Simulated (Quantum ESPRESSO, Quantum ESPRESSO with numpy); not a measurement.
## AlN: pressure against V/V0, fitted and tested on a withheld row

The database entry behind the starting cell differs from later determinations by our own check (inner coordinate u about 0.002 short), so it need not match the best structure at ambient conditions.

System: AlN, 2 Al and 2 N in the cell, space group P6_3mc. Cell as run: a = 3.115, b = 3.115, c = 4.988 Å, angles 90.0, 90.0, 120.0°, 4 atoms. From the study “AlN: band edges against volume”.

Method: DFT PBEsol, scalar-relativistic, plane waves, GBRV ultrasoft pseudopotentials (Quantum ESPRESSO 7.5). Settings shared by all rows: cutoff 45 Ry, 6×6×4 k-mesh. A parabola through the 5 volumes nearest rest with the conduction minimum at Γ gives dE_g/dlnV = -8.20 eV at V/V0 = 1, and the pressures give a bulk modulus of 202 GPa there, so the gap moves by 41 meV/GPa. Semilocal functionals usually give gaps that are too small, and light masses that are too light along with them.

The table, with one value held back:

| V/V0 | pressure (GPa) |
| --- | --- |
| 0.88 | 32.83 |
| 0.91 | 22.75 |
| 0.94 | 14.03 |
| 0.96 | 8.89 |
| 0.98 | 4.23 |
| 1 | 0.00 |
| 1.02 | -3.84 |
| 1.04 | -7.32 |
| 1.06 | ? |

**Question.** Choose a law, fit it, and give the withheld pressure (V/V0 = 1.06).

**Law.** The bulk modulus is B = −dP/d ln V, and it changes with volume, so the pressure is fitted as a parabola in u = ln(V/0.98). In symbols, P = c0 + c1 u + c2 u², with pressure in GPa.

**Fit.** Least squares on 8 rows gives c0 = 4.1957, c1 = -218.816 and c2 = 435.217.

| V/V0 | u | computed | fit | computed − fit |
| --- | --- | --- | --- | --- |
| 0.88 | -0.10763 | 32.83 | 32.789 | 0.041 |
| 0.91 | -0.074108 | 22.75 | 22.802 | -0.052 |
| 0.94 | -0.041673 | 14.03 | 14.070 | -0.040 |
| 0.96 | -0.020619 | 8.89 | 8.893 | -0.003 |
| 0.98 | 0 | 4.23 | 4.196 | 0.034 |
| 1 | 0.020203 | 0.00 | -0.047 | 0.047 |
| 1.02 | 0.040005 | -3.84 | -3.862 | 0.022 |
| 1.04 | 0.059423 | -7.32 | -7.270 | -0.050 |

At V = 0.98, where u = 0, the slope gives B = −dP/d ln V = 219 GPa. The fit crosses zero pressure at u = 0.02, V = 0.9998.

**Prediction.** At V/V0 = 1.06, u = 0.078472, so the law predicts -10.295 GPa. The computed value is -10.47 GPa, 0.175 below the prediction (1.7 % of it). The row lies beyond the fitted rows, so this is an extrapolation. The miss is 4.4 times the rms residual of the fit, 0.039.

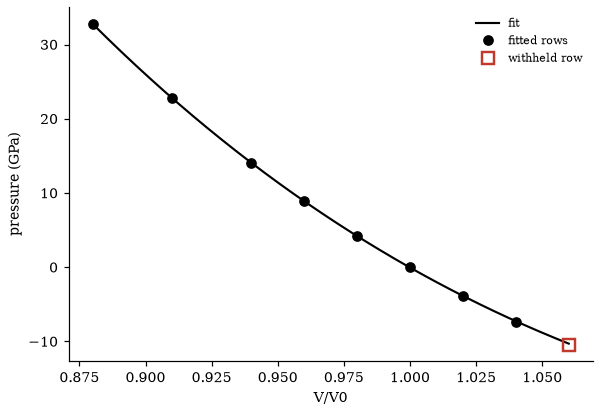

The rows, the fitted law and the withheld row.

Measured cost of this study's runs, whether or not they are used above (Quantum ESPRESSO's pw.x, PBEsol, AlN, 4 atoms, cutoff 45 Ry), all on 8 MPI ranks of Arm Neoverse N1, shared host:

| run | k-mesh | dense mesh | runs | wall time |
| --- | --- | --- | --- | --- |
| SCF | 6×6×4 | – | 2 | 2.8 to 3.9 s each |
| cell relaxation | 6×6×4 | – | 10 | 6.5 to 13 s each |
| states at fixed density | 18×18×8 | 18×18×8 | 7 | 7.6 to 9 s each |
| bands at fixed density | – | – | 24 | 1.8 to 10 s each |
| states at fixed density | 18×18×10 | 18×18×10 | 2 | 8.7 to 8.8 s each |

Each time is that of one step. Some steps read the files of earlier runs, which need not all be listed here.

[Hosts, paths, dates, database ids (printed as entryN), source tags and the programs' standing remarks are cut or masked in the printed files.]
